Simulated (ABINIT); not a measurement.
# Rb3Sb (Fm-3m): G0W0 with ABINIT, start to end, part 2 of 3

Aim: the G0W0 gap of Rb3Sb (Fm-3m) on LDA, step by step.

ABINIT 10.8.3; LDA and many-body steps on it, plane waves. Known limits of the many-body steps: not at the basis limit; screening runs away on this mesh; no spin-orbit coupling; coarse k mesh.

So far. Step 2 (Ground state): The gap is indirect, with the least direct gap 0.17 eV higher.

## Step 3: Bands along the symmetry lines

Level of this step: DFT, LDA, plane waves, norm-conserving pseudopotentials (ABINIT).

Levels along a band path, at the cheap level, show where the edges lie and whether the meshes to come will hold them.

File run.abi:

```
acell 3*1.0 Angstrom
rprim 
  0.000000000000 4.431586290100 4.431586290100
  4.431586290100 0.000000000000 4.431586290100
  4.431586290100 4.431586290100 0.000000000000
ntypat 2
znucl 37 51
natom 4
typat 1 1 1 2
xred 
  0.000000000000 0.000000000000 0.000000000000
  0.750000000000 0.750000000000 0.750000000000
  0.250000000000 0.250000000000 0.250000000000
  0.500000000000 0.500000000000 0.500000000000
pp_dirpath "pseudos"
pseudos "Rb.upf, Sb.upf"
ecut 40
iscf -2
irdden 1
kptopt 0
nkpt 50
kpt 
  0.00000000 0.00000000 0.00000000
  0.06250000 0.00000000 0.06250000
  0.12500000 0.00000000 0.12500000
  0.18750000 0.00000000 0.18750000
  0.25000000 0.00000000 0.25000000
  0.31250000 0.00000000 0.31250000
  0.37500000 0.00000000 0.37500000
  0.43750000 0.00000000 0.43750000
  0.50000000 0.00000000 0.50000000
  0.51562500 0.03125000 0.51562500
  0.53125000 0.06250000 0.53125000
  0.54687500 0.09375000 0.54687500
  0.56250000 0.12500000 0.56250000
  0.57812500 0.15625000 0.57812500
  0.59375000 0.18750000 0.59375000
  0.60937500 0.21875000 0.60937500
  0.62500000 0.25000000 0.62500000
  0.37500000 0.37500000 0.75000000
  0.32812500 0.32812500 0.65625000
  0.28125000 0.28125000 0.56250000
  0.23437500 0.23437500 0.46875000
  0.18750000 0.18750000 0.37500000
  0.14062500 0.14062500 0.28125000
  0.09375000 0.09375000 0.18750000
  0.04687500 0.04687500 0.09375000
  0.00000000 0.00000000 0.00000000
  0.06250000 0.06250000 0.06250000
  0.12500000 0.12500000 0.12500000
  0.18750000 0.18750000 0.18750000
  0.25000000 0.25000000 0.25000000
  0.31250000 0.31250000 0.31250000
  0.37500000 0.37500000 0.37500000
  0.43750000 0.43750000 0.43750000
  0.50000000 0.50000000 0.50000000
  0.50000000 0.46875000 0.53125000
  0.50000000 0.43750000 0.56250000
  0.50000000 0.40625000 0.59375000
  0.50000000 0.37500000 0.62500000
  0.50000000 0.34375000 0.65625000
  0.50000000 0.31250000 0.68750000
  0.50000000 0.28125000 0.71875000
  0.50000000 0.25000000 0.75000000
  0.50000000 0.21875000 0.71875000
  0.50000000 0.18750000 0.68750000
  0.50000000 0.15625000 0.65625000
  0.50000000 0.12500000 0.62500000
  0.50000000 0.09375000 0.59375000
  0.50000000 0.06250000 0.56250000
  0.50000000 0.03125000 0.53125000
  0.50000000 0.00000000 0.50000000
istwfk *1
nband 32
nbdbuf 2
tolwfr 1e-08
nstep 40
prtwf 0
prtvol 0
indata_prefix "in"
outdata_prefix "out"
tmpdata_prefix "tmp"
```

Run with:

```
$ OMP_NUM_THREADS=1 mpirun -n 8 abinit run.abi > log
```

Numbers of over 12 decimals in the logs are rounded to 6 here.

Output:

```text
.Version 10.8.3 of ABINIT. v10.8.2 released Aug 2026.

 Symmetries : space group Fm -3 m (#225); Bravais cF (face-center cubic)
[... echo of the input left out ...]
== DATASET  1 ==================================================================
-   mpi_nproc: 8, omp_nthreads: 1 (-1 if OMP is not activated)

--- !DatasetInfo
iteration_state: {dtset: 1, }
dimensions: {natom: 4, nkpt: 50, mband: 32, nsppol: 1, nspinor: 1, nspden: 1, mpw: 14232, }
cutoff_energies: {ecut:  40.0, pawecutdg:  -1.0, }
electrons: {nelect:   5.00000000E+01, charge:   0.00000000E+00, occopt:   1.00000000E+00, tsmear:   1.00000000E-02, }

 Real(R)+Recip(G) space primitive vectors, cartesian coordinates (Bohr,Bohr^-1):
 R(1)=  0.0000000  8.3744844  8.3744844  G(1)= -0.0597052  0.0597052  0.0597052
 R(2)=  8.3744844  0.0000000  8.3744844  G(2)=  0.0597052 -0.0597052  0.0597052
 R(3)=  8.3744844  8.3744844  0.0000000  G(3)=  0.0597052  0.0597052 -0.0597052
 Unit cell volume ucvol=  1.1746385E+03 bohr^3
 Angles (23,13,12)=  6.00000000E+01  6.00000000E+01  6.00000000E+01 degrees

 getcut: wavevector=  0.0000  0.0000  0.0000  ngfft=  72  72  72
         ecut(hartree)=     40.000   => boxcut(ratio)=   2.13533

--- Pseudopotential description ------------------------------------------------
- Rb Generated using ONCVPSP code by D. R. Hamann
- 37.00000   9.00000  180309                  znucl, zion, pspdat
12 -1012 2 -1 2226                            pspcod,pspxc,lmax,lloc,mmax
     nproj     2     2     2
  pspatm : epsatm=   34.43095479
         --- l  ekb(1:nproj) -->
             0    9.016699   -0.508289
             1    3.217695   -0.387021
             2    1.152608   -1.054299
 pspatm: atomic psp has been read  and splines computed

- Sb Generated using ONCVPSP code by D. R. Hamann
- 51.00000  23.00000  180309                  znucl, zion, pspdat
12 -1012 2 -1 1416                            pspcod,pspxc,lmax,lloc,mmax
     nproj     2     2     2
  pspatm : epsatm=   28.31692806
         --- l  ekb(1:nproj) -->
[...]
pspatm: atomic psp has been read  and splines computed

--------------------------------------------------------------------------------

================================================================================
 prteigrs : about to open file out_EIG
 Non-SCF case, kpt    1 (  0.00000  0.00000  0.00000), residuals and eigenvalues=
  2.62E-09  3.06E-09  4.11E-09  8.96E-09  3.77E-09  2.12E-09  2.75E-09  2.19E-09
  4.95E-09  8.85E-09  4.65E-09  4.45E-09  4.06E-09  7.04E-09  9.12E-09  3.91E-09
  6.08E-09  9.23E-09  2.41E-09  5.96E-09  9.63E-09  1.33E-09  2.30E-09  2.70E-09
[...]
-5.1344E+00 -3.4109E+00 -3.4109E+00 -3.4109E+00 -9.6369E-01 -9.2884E-01
 -9.2808E-01 -9.0954E-01 -9.0954E-01 -9.0954E-01 -9.0940E-01 -9.0940E-01
 -3.8081E-01 -3.8081E-01 -3.8081E-01 -3.4861E-01 -3.4861E-01 -3.4861E-01
[...]
2.0943E-01  2.5581E-01
[...]
Non-SCF case, kpt   49 (  0.50000  0.03125  0.53125), residuals and eigenvalues=
[...]
2.2437E-01  2.2736E-01
 Non-SCF case, kpt   50 (  0.50000  0.00000  0.50000), residuals and eigenvalues=
[...]
-3.4235E-01 -3.4235E-01 -3.4161E-01 -1.8292E-01  4.1408E-02  7.8590E-02
  7.8590E-02  1.2777E-01  1.3730E-01  2.1404E-01  2.1522E-01  2.2322E-01
  2.2322E-01  2.2764E-01

--- !ResultsGS
iteration_state: {dtset: 1, }
comment   : Summary of ground state results
lattice_vectors:
- [  0.0000000,   8.3744844,   8.3744844, ]
- [  8.3744844,   0.0000000,   8.3744844, ]
- [  8.3744844,   8.3744844,   0.0000000, ]
lattice_lengths: [  11.84331,   11.84331,   11.84331, ]
lattice_angles: [ 60.000,  60.000,  60.000, ] # degrees, (23, 13, 12)
lattice_volume:   1.1746385E+03
convergence: {deltae:  0.000E+00, res2:  0.000E+00, residm:  9.999E-09, diffor:  0.000E+00, }
etotal    :  -3.34186795E+02
entropy   :   0.00000000E+00
fermie    :   7.85903924E-02
cartesian_stress_tensor: null
pressure_GPa: null
xred      :
- [  0.0000E+00,   0.0000E+00,   0.0000E+00, Rb]
- [  7.5000E-01,   7.5000E-01,   7.5000E-01, Rb]
- [  2.5000E-01,   2.5000E-01,   2.5000E-01, Rb]
- [  5.0000E-01,   5.0000E-01,   5.0000E-01, Sb]
cartesian_forces: null
force_length_stats: {min: null, max: null, mean: null, }

 Integrated electronic density in atomic spheres:
 ------------------------------------------------
 Atom  Sphere_radius  Integrated_density
[...]
================================================================================

 ----iterations are completed or convergence reached----

 Mean square residual over all n,k,spin=   52.845E-10; max=  99.985E-10
 reduced coordinates (array xred) for    4 atoms
[...]
0.250000000000      0.250000000000      0.250000000000
       0.500000000000      0.500000000000      0.500000000000

 cartesian coordinates (angstrom) at end:
    1      0.000000     0.000000     0.000000
    2      6.647379     6.647379     6.647379
    3      2.215793     2.215793     2.215793
    4      4.431586     4.431586     4.431586
 length scales=  1.889726125908  1.889726125908  1.889726125908 bohr
              =  1.000000000000  1.000000000000  1.000000000000 angstroms
 prteigrs : about to open file out_EIG
 Eigenvalues (hartree) for nkpt=  50  k points:
 kpt#   1, nband= 32, wtk=  1.00000, kpt=  0.0000  0.0000  0.0000 (reduced coord)
[...]
kpt#   2, nband= 32, wtk=  1.00000, kpt=  0.0625  0.0000  0.0625 (reduced coord)
[...]
kpt#   3, nband= 32, wtk=  1.00000, kpt=  0.1250  0.0000  0.1250 (reduced coord)
[...]
kpt#  49, nband= 32, wtk=  1.00000, kpt=  0.5000  0.0313  0.5313 (reduced coord)
[...]
kpt#  50, nband= 32, wtk=  1.00000, kpt=  0.5000  0.0000  0.5000 (reduced coord)
[...]
-0.34540   -0.34540   -0.34235   -0.34235   -0.34161   -0.18292    0.04141    0.07859
   0.07859    0.12777    0.13730    0.21404    0.21522    0.22322    0.22322    0.22764

== END DATASET(S) ==============================================================
================================================================================

 -outvars: echo values of variables after computation  --------
            nband          32
             nkpt          50
          spgroup         225
 [... the other variables as echoed above ...]

 Calculation completed.
```

It took 79 s on 8 MPI ranks of Arm Neoverse V2, shared host; peak memory 1.1 GiB; 11 min of CPU time.

This step gave:

| Property | Result |
| --- | --- |
| gap | 0.2743 eV |
| k of the valence top | 0.5, 0, 0.5 |
| k of the conduction bottom | 0, 0, 0 |
| least direct gap | 0.4400 eV |

The gap is 0.274 eV, as in the run before at this level.

Electronic bands along the path, in eV, zero at the top of the highest filled band:

```csv
point,band 22,band 23,band 24,band 25,band 26,band 27,band 28,band 29
Γ,-7.32,-0.17,-0.17,-0.17,0.27,2.17,2.17,3.52
X,-7.12,-1.01,0.00,0.00,1.34,1.60,3.69,3.72
U,-7.12,-0.81,-0.48,-0.10,1.61,2.24,3.48,3.81
jump to K,-7.12,-0.81,-0.48,-0.10,1.61,2.24,3.48,3.81
Γ,-7.32,-0.17,-0.17,-0.17,0.27,2.17,2.17,3.52
L,-7.14,-1.13,-0.23,-0.23,2.31,2.85,3.34,3.34
W,-7.11,-0.62,-0.62,-0.19,1.58,2.77,2.77,3.67
X,-7.12,-1.01,0.00,0.00,1.34,1.60,3.69,3.72
```

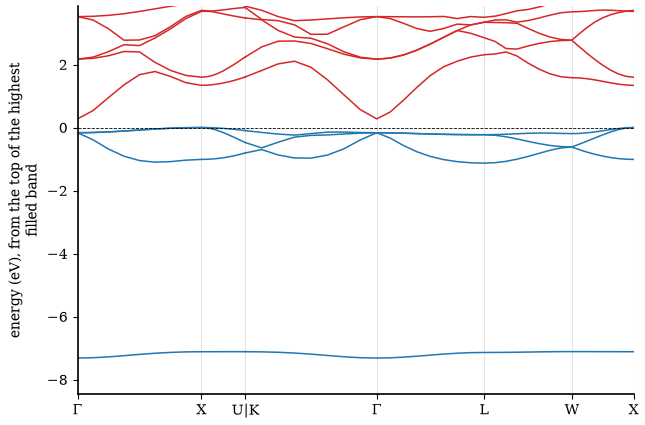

Electronic bands along the path; lines of filled and empty bands in two colours.

## Step 4: Empty states on the mesh, 2×2×2 mesh, 154 bands

The sums over transitions need many empty states on a uniform mesh; this step solves for them.

File run.abi:

```
acell 3*1.0 Angstrom
rprim 
  0.000000000000 4.431586290100 4.431586290100
  4.431586290100 0.000000000000 4.431586290100
  4.431586290100 4.431586290100 0.000000000000
ntypat 2
znucl 37 51
natom 4
typat 1 1 1 2
xred 
  0.000000000000 0.000000000000 0.000000000000
  0.750000000000 0.750000000000 0.750000000000
  0.250000000000 0.250000000000 0.250000000000
  0.500000000000 0.500000000000 0.500000000000
pp_dirpath "pseudos"
pseudos "Rb.upf, Sb.upf"
ecut 40
ngkpt 2 2 2
nshiftk 1
shiftk 0 0 0
kptopt 1
chksymbreak 0
iscf -2
irdden 1
istwfk *1
nband 154
nbdbuf 14
tolwfr 1e-09
nstep 60
prtvol 0
indata_prefix "in"
outdata_prefix "out"
tmpdata_prefix "tmp"
```

Output:

```text
.Version 10.8.3 of ABINIT. v10.8.2 released Aug 2026.

 Symmetries : space group Fm -3 m (#225); Bravais cF (face-center cubic)
[... echo of the input left out ...]
== DATASET  1 ==================================================================
-   mpi_nproc: 8, omp_nthreads: 1 (-1 if OMP is not activated)
-    --> not optimal distribution: autoparal keyword recommended in input file <--

--- !DatasetInfo
iteration_state: {dtset: 1, }
dimensions: {natom: 4, nkpt: 3, mband: 154, nsppol: 1, nspinor: 1, nspden: 1, mpw: 14211, }
cutoff_energies: {ecut:  40.0, pawecutdg:  -1.0, }
electrons: {nelect:   5.00000000E+01, charge:   0.00000000E+00, occopt:   1.00000000E+00, tsmear:   1.00000000E-02, }

 Real(R)+Recip(G) space primitive vectors, cartesian coordinates (Bohr,Bohr^-1):
 R(1)=  0.0000000  8.3744844  8.3744844  G(1)= -0.0597052  0.0597052  0.0597052
 R(2)=  8.3744844  0.0000000  8.3744844  G(2)=  0.0597052 -0.0597052  0.0597052
 R(3)=  8.3744844  8.3744844  0.0000000  G(3)=  0.0597052  0.0597052 -0.0597052
 Unit cell volume ucvol=  1.1746385E+03 bohr^3
 Angles (23,13,12)=  6.00000000E+01  6.00000000E+01  6.00000000E+01 degrees

 getcut: wavevector=  0.0000  0.0000  0.0000  ngfft=  72  72  72
         ecut(hartree)=     40.000   => boxcut(ratio)=   2.13533

--- Pseudopotential description ------------------------------------------------
- Rb Generated using ONCVPSP code by D. R. Hamann
- 37.00000   9.00000  180309                  znucl, zion, pspdat
12 -1012 2 -1 2226                            pspcod,pspxc,lmax,lloc,mmax
     nproj     2     2     2
  pspatm : epsatm=   34.43095479
         --- l  ekb(1:nproj) -->
             0    9.016699   -0.508289
             1    3.217695   -0.387021
             2    1.152608   -1.054299
 pspatm: atomic psp has been read  and splines computed

- Sb Generated using ONCVPSP code by D. R. Hamann
- 51.00000  23.00000  180309                  znucl, zion, pspdat
12 -1012 2 -1 1416                            pspcod,pspxc,lmax,lloc,mmax
     nproj     2     2     2
  pspatm : epsatm=   28.31692806
         --- l  ekb(1:nproj) -->
[...]
pspatm: atomic psp has been read  and splines computed

--------------------------------------------------------------------------------

================================================================================
 prteigrs : about to open file out_EIG
 Non-SCF case, kpt    1 (  0.00000  0.00000  0.00000), residuals and eigenvalues=
  6.11E-10  2.19E-10  3.28E-10  4.20E-10  5.83E-10  4.33E-10  3.20E-10  8.87E-11
  1.37E-10  1.75E-10  1.97E-10  1.63E-10  1.60E-10  5.41E-10  5.51E-10  1.78E-10
  7.89E-10  9.16E-10  1.39E-10  2.22E-10  6.84E-10  4.06E-10  1.50E-10  3.72E-10
[...]
1.02E-04  1.12E-04
 -5.1344E+00 -3.4109E+00 -3.4109E+00 -3.4109E+00 -9.6369E-01 -9.2884E-01
 -9.2808E-01 -9.0954E-01 -9.0954E-01 -9.0954E-01 -9.0940E-01 -9.0940E-01
 -3.8081E-01 -3.8081E-01 -3.8081E-01 -3.4861E-01 -3.4861E-01 -3.4861E-01
[...]
1.4551E+00  1.4551E+00  1.4560E+00  1.4560E+00  1.4560E+00  1.4956E+00
  1.4956E+00  1.4956E+00  1.5418E+00  1.5418E+00  1.5419E+00  1.5512E+00
  1.5513E+00  1.5516E+00  1.5676E+00  1.5689E+00
 prteigrs : prtvol=0 or 1, do not print more k-points.

--- !ResultsGS
iteration_state: {dtset: 1, }
comment   : Summary of ground state results
lattice_vectors:
- [  0.0000000,   8.3744844,   8.3744844, ]
- [  8.3744844,   0.0000000,   8.3744844, ]
- [  8.3744844,   8.3744844,   0.0000000, ]
lattice_lengths: [  11.84331,   11.84331,   11.84331, ]
lattice_angles: [ 60.000,  60.000,  60.000, ] # degrees, (23, 13, 12)
lattice_volume:   1.1746385E+03
convergence: {deltae:  0.000E+00, res2:  0.000E+00, residm:  9.976E-10, diffor:  0.000E+00, }
etotal    :  -3.34186795E+02
entropy   :   0.00000000E+00
fermie    :   7.85903924E-02
cartesian_stress_tensor: null
pressure_GPa: null
xred      :
- [  0.0000E+00,   0.0000E+00,   0.0000E+00, Rb]
- [  7.5000E-01,   7.5000E-01,   7.5000E-01, Rb]
- [  2.5000E-01,   2.5000E-01,   2.5000E-01, Rb]
- [  5.0000E-01,   5.0000E-01,   5.0000E-01, Sb]
cartesian_forces: null
force_length_stats: {min: null, max: null, mean: null, }

 Integrated electronic density in atomic spheres:
 ------------------------------------------------
 Atom  Sphere_radius  Integrated_density
[...]
================================================================================

 ----iterations are completed or convergence reached----

 Mean square residual over all n,k,spin=   43.910E-11; max=  99.756E-11
 reduced coordinates (array xred) for    4 atoms
[...]
0.250000000000      0.250000000000      0.250000000000
       0.500000000000      0.500000000000      0.500000000000

 cartesian coordinates (angstrom) at end:
    1      0.000000     0.000000     0.000000
    2      6.647379     6.647379     6.647379
    3      2.215793     2.215793     2.215793
    4      4.431586     4.431586     4.431586
 length scales=  1.889726125908  1.889726125908  1.889726125908 bohr
              =  1.000000000000  1.000000000000  1.000000000000 angstroms
 prteigrs : about to open file out_EIG
 Eigenvalues (hartree) for nkpt=   3  k points:
 kpt#   1, nband=154, wtk=  0.12500, kpt=  0.0000  0.0000  0.0000 (reduced coord)
[...]
1.45470    1.45509    1.45509    1.45509    1.45601    1.45601    1.45601    1.49557
   1.49557    1.49557    1.54177    1.54180    1.54190    1.55121    1.55129    1.55164
   1.56763    1.56886
 prteigrs : prtvol=0 or 1, do not print more k-points.

== END DATASET(S) ==============================================================
================================================================================

 -outvars: echo values of variables after computation  --------
            nband         154
             nkpt           3
          spgroup         225
 [... the other variables as echoed above ...]

 Calculation completed.
```

Run time: 73 s. Hardware: 8 MPI ranks; peak memory 0.8 GiB; 9.8 min of CPU time.

Numbers from this step:

```
gap                                                           : 0.2743 eV
k of the valence top                                          : 0.5, 0.5, 0
k of the conduction bottom                                    : 0, 0, 0
least direct gap                                              : 0.4400 eV
k points computed                                             : 3
lowest point of the top converged band, above the valence top : 37.46 eV
```

On this mesh the gap is 0.274 eV.

## Step 5: Screening, 2×2×2 mesh, 140 bands, screening to 106.1 eV

The RPA dielectric matrix is built and inverted for each q.

This step: RPA screening on LDA, plane waves, norm-conserving pseudopotentials.

run.abi, as its differences from that of step 4:

```diff
@@ -22,10 +22,11 @@
 chksymbreak 0
-iscf -2
-irdden 1
 istwfk *1
-nband 154
-nbdbuf 14
-tolwfr 1e-09
-nstep 60
-prtvol 0
+occopt 1
+irdwfk 1
+optdriver 3
+nband 140
+ecuteps 3.9
+inclvkb 2
+awtr 1
+symchi 1
 indata_prefix "in"
```

Output:

```text
.Version 10.8.3 of ABINIT. v10.8.2 released Aug 2026.

 Symmetries : space group Fm -3 m (#225); Bravais cF (face-center cubic)
[... echo of the input left out ...]
== DATASET  1 ==================================================================
-   mpi_nproc: 8, omp_nthreads: 1 (-1 if OMP is not activated)

--- !DatasetInfo
iteration_state: {dtset: 1, }
dimensions: {natom: 4, nkpt: 3, mband: 140, nsppol: 1, nspinor: 1, nspden: 1, mpw: 14211, }
cutoff_energies: {ecut:  40.0, pawecutdg:  -1.0, }
electrons: {nelect:   5.00000000E+01, charge:   0.00000000E+00, occopt:   1.00000000E+00, tsmear:   1.00000000E-02, }

 SCREENING: Calculation of the susceptibility and dielectric matrices

 Based on a program developped by R.W. Godby, V. Olevano, G. Onida, and L. Reining.
 Incorporated in ABINIT by V. Olevano, G.-M. Rignanese, and M. Torrent.
.Using double precision arithmetic ; gwpc =  8

[... cell and pseudopotentials left out ...]
--------------------------------------------------------------------------------

 ==== K-mesh for the wavefunctions ====
 Number of points in the irreducible wedge :     3
[... list of points left out ...]
 Together with 48 symmetry operations and time-reversal symmetry
 yields     8 points in the full Brillouin Zone.

 ==== Q-mesh for the screening function ====
 Number of points in the irreducible wedge :     3
[... list of points left out ...]
 Together with 48 symmetry operations and time-reversal symmetry
 yields     8 points in the full Brillouin Zone.

 setmesh: FFT mesh size selected  =    45x   45x   45
          total number of points  =        91125

 vcoul_init : cutoff-mode = AUXILIARY_FUNCTION
 q-points for optical limit:   1
     1)      0.000010    0.000020    0.000030

- screening: taking advantage of time-reversal symmetry
- Maximum band index for partially occupied states nbvw = 25
- Remaining bands to be divided among processors   nbcw = 115
- Number of bands treated by each node ~14

 Number of electrons calculated from density =   50.0000; Expected =   50.0000
 average of density, n =  0.042566
 r_s =    1.7767
 omega_plasma =   19.9016 [eV]

 calculating chi0 at frequencies [eV] :
  1    0.000000E+00    0.000000E+00
  2    0.000000E+00    1.990162E+01

--------------------------------------------------------------------------------
  q-point number  1        q = ( 0.000000, 0.000000, 0.000000) [r.l.u.]
--------------------------------------------------------------------------------
[... chi0 elements left out ...]
 For q-point:  0.000010 0.000020 0.000030
  dielectric constant = 114.3339
  dielectric constant without local fields = 135.8946

  Average fulfillment of the sum rule on Im[epsilon] for q-point    1 :     56.82  [%]
[... wings left out ...]
  q-point number  2        q = ( 0.500000, 0.000000, 0.000000) [r.l.u.]
--------------------------------------------------------------------------------
[... chi0 elements left out ...]
  Average fulfillment of the sum rule on Im[epsilon] for q-point    2 :     61.86  [%]

 [... 1 further q-points ...]
```

Wall time 16 s (8 MPI ranks); peak memory 2.9 GiB.

Numbers from this step:

```yaml
eps_infinity_with_local_fields_on_this_mesh_along_the_program_s_q_direction: 114.3
the_same_without_local_fields: 135.9
plasma_frequency: 19.90 eV
plane_waves_in_the_screening_matrix: 411
```

Local fields lower ε∞ by 16 %. The value itself is an artefact of the mesh, where one narrow direct gap carries too much weight.

[end of part 2 of 3]

[Paths, hosts, dates, memory and timing lines, banners, echoed tables and standing remarks are left out of the program output.]

[Logs are printed without paths, hosts, clocks, repeated set-up lines and the standing remarks that a program may print on its own settings, such as how far it seeks lower states.]

[Runs of the session that timed out or met a known fault of the program may be left out.]

[Hosts, paths, dates, database ids (printed as entryN), source tags and the programs' standing remarks are cut or masked in the printed files.]

[G0W0 gaps are taken among the corrected bands and points alone; a level outside them can change the order at an edge.]

[Where the unnamed code stands beside ABINIT at settings called matched, ABINIT's density can come from a denser mesh and the files from another edition; pairs whose starting gaps differed by over 0.03 eV were left out, so agreement reads better than it is.]
